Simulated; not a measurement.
# Single-point calculation of CH5ClOSi

System: CH5ClOSi.
Method: RKS PBE0-D4/def2-TZVPP.

The geometry is the reactant side of a reaction. The reaction was set up to form O2–H4 and to break Si1–O2 and C3–H4 (atoms counted from 1 in the order of the input); sticks are drawn by distance alone. The geometry comes from this level: PBE0-D4/def2-TZVP.

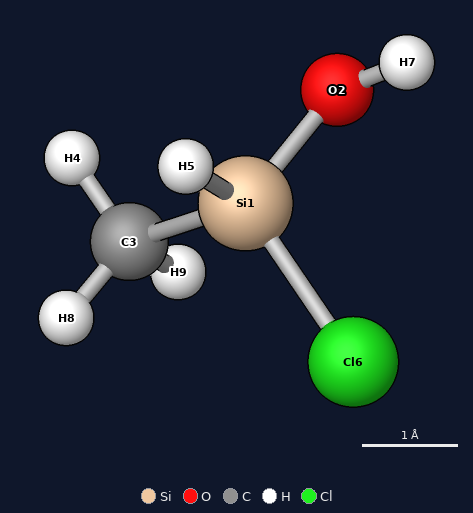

The input geometry (ball-and-stick view, seen at a tilt; atoms are numbered from 1 in the order of the input).

**Input file**
```yaml
crystal:
  periodic: [false, false, false]
  atoms:
    - {symbol: Si, position_ang: [0.233724, 0.221397, 0.528787]}
    - {symbol: O, position_ang: [1.246738, -1.059564, 0.641201]}
    - {symbol: C, position_ang: [-0.624194, 0.109284, -1.100106]}
    - {symbol: H, position_ang: [0.104964, 0.145574, -1.913265]}
    - {symbol: H, position_ang: [0.962666, 1.498559, 0.720901]}
    - {symbol: Cl, position_ang: [-1.150751, 0.159225, 2.059800]}
    - {symbol: H, position_ang: [1.730427, -1.184180, 1.459021]}
    - {symbol: H, position_ang: [-1.324467, 0.937956, -1.223091]}
    - {symbol: H, position_ang: [-1.179208, -0.828252, -1.173349]}
basis:
  gaussian: {orbitals: def2-TZVPP}
hamiltonian: {xc: pbe0, dispersion: d4}
output: {orbitals: {seedname: orbitals}}
```

Launched with:
```bash
dft run in.yaml --threads 4 --pin off --events-out ev --progress --plain --max-ram 9574MiB
```

**Output**
```
Functional definition: PBE0
  name "PBE0"
  cite "Adamo & Barone, J. Chem. Phys. 110, 6158 (1999) doi:10.1063/1.478522"
  cite "Perdew, Burke & Ernzerhof, Phys. Rev. Lett. 77, 3865 (1996) doi:10.1103/PhysRevLett.77.3865"
  parent pbe
  parameter a = 0.25
  parameter kappa = 0.804
  parameter beta = 0.06672455060314922
  exchange = (1 - a)*pbe_x(kappa = kappa, mu = beta*pi^2/3) + a*exact_x
  correlation = pbe_c(beta = beta)
1242 factors; their error is unknown
mean field evaluation 1: about -23551.5919 eV, gradient 6.8e1 eV
mean field evaluation 2: about -23542.8083 eV, gradient 9.4e1 eV
mean field evaluation 4: about -23560.0975 eV, gradient 4.0e0 eV
mean field evaluation 8: about -23560.1303 eV, gradient 4.5e-2 eV
mean field evaluation 16: about -23560.1801 eV, gradient 2.5e-5 eV
mean field -23560.18006124 eV, -865.8206475869 hartree, gradient 2.5e-5 eV, S^2 0.000000; 0 other end points of the search recorded, 0 dependent functions left out
reference -23560.18009089 eV, -865.8206486767 hartree; 25, 25 occupied and 191, 191 virtual orbitals, 1242 factors
Total energy: -23560.33828929 eV, -865.8264623605 hartree
```

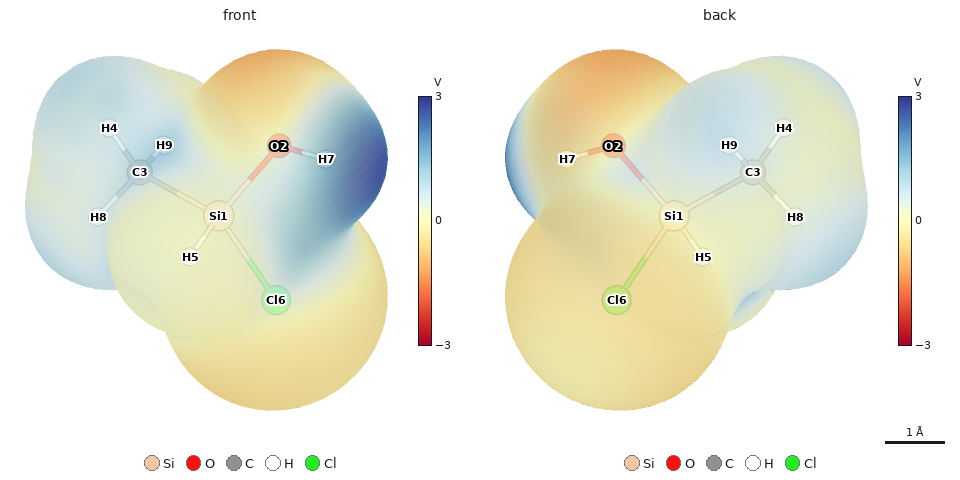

The electrostatic potential painted on the density surface at 0.002 e/bohr³, seen at a tilt and from behind; the colour scale runs from red (negative) to blue (positive).

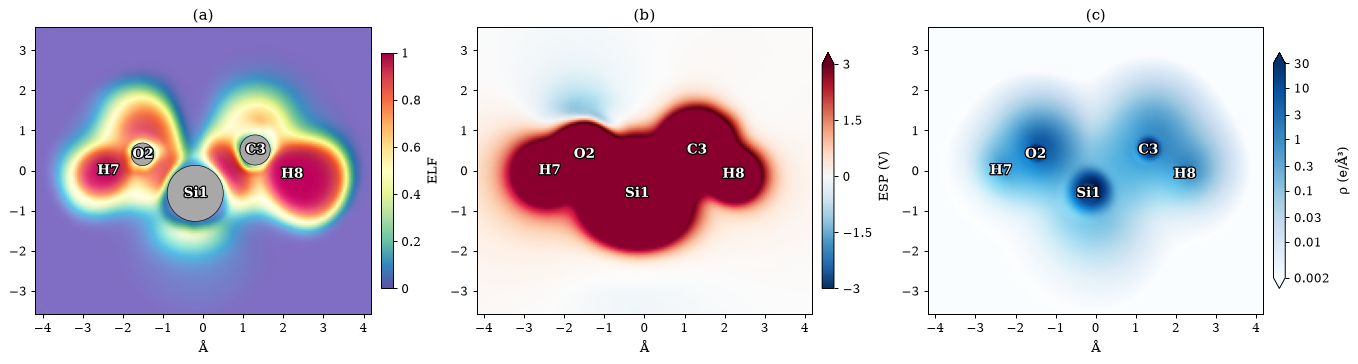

(a) electron localisation function; (b) molecular electrostatic potential; (c) electron density on the plane of atoms Si1, C3 and H8. Grey discs, where drawn, cover atomic cores. Si–O (1.64 Å): ρ is about 1.2 e/Å³ halfway; the ELF peaks at about 0.85 between the atoms (a shared but strongly polarised pair). O–H (0.96 Å): ρ is about 3.8 e/Å³ halfway, with its minimum of 2.5 e/Å³ about 0.8 Å from O; the ELF climbs to about 1 towards the hydrogen, as it does in any bond to H; a covalent bond by its length.

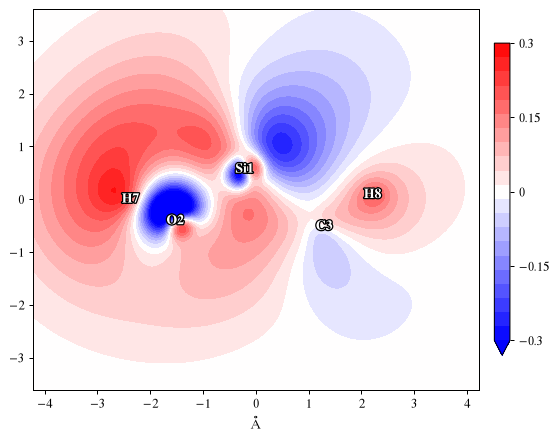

One frontier orbital on the plane of atoms O2, Si1 and C3 (values in Å⁻³ᐟ²; the overall sign is arbitrary). The LUMO, at 0.59 eV. It lies mainly on H7 (30 %), Si1 (30 %) and O2 (15 %).

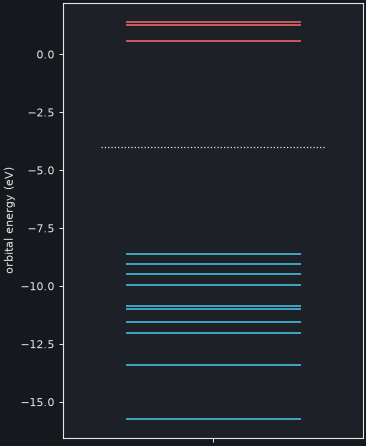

Orbital energies near the frontier; the dotted line parts filled from empty levels, and levels within 0.02 eV of each other stand side by side. Highest filled −8.61 eV, lowest empty 0.59 eV, 9.20 eV apart.

**Summary**

| quantity | value |
| --- | --- |
| outcome | converged |
| total energy | −23560.3383 eV |
| mean-field energy | −23560.1801 eV |
| dispersion energy | −0.1582 eV |
| SCF solution under orbital rotations | stable |
| HOMO | −8.61 eV |
| LUMO | 0.59 eV |
| hardware | 4 threads of Arm Neoverse V2, 23 GiB of memory available, shared host |
| wall time | 2.2 s (CPU time 8.2 s) |
| peak memory | 0.48 GiB |
